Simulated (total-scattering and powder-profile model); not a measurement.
# Ripples and resolution in the pair distribution function of NaCuO₂

NaCuO₂ in the orthorhombic space group Cmcm; a = 3.542 Å, b = 10.803 Å and c = 5.335 Å (computed by DFT). G(r) was computed from the structure for neutrons, with the data cut at Q = 8 and 35 Å⁻¹.

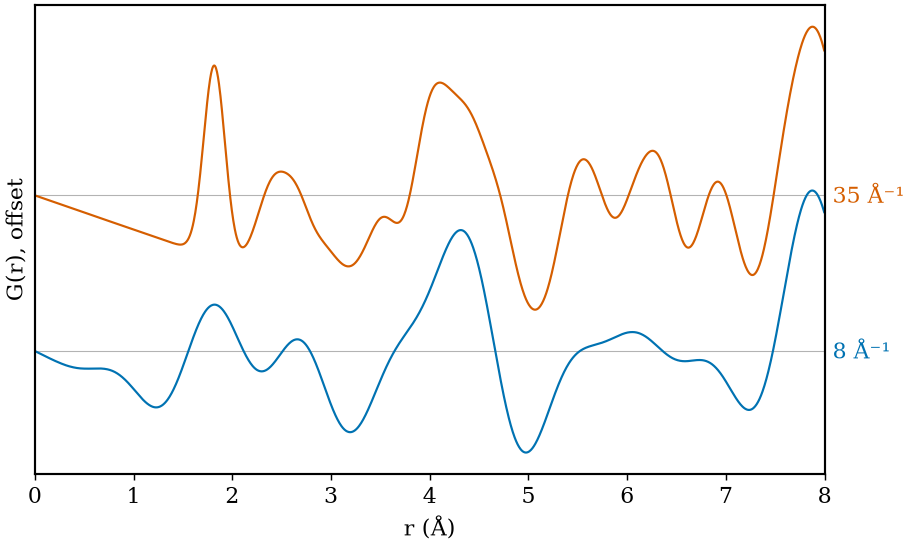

Two distances can be told apart only if they differ by about π/Q_max, which is 0.39 Å at 8 Å⁻¹ and 0.09 Å at 35 Å⁻¹. Thermal motion sets another limit: the pairs at the first distance alone give a peak about 0.25 Å wide, however far the data go. The cut also leaves ripples around every peak, with a period of about 2π/Q_max, 0.79 Å in the lowest curve. They are no distances, though they look like small peaks. The structure is taken as given: this run doesn't tell whether it is the form that the compound takes at room conditions.
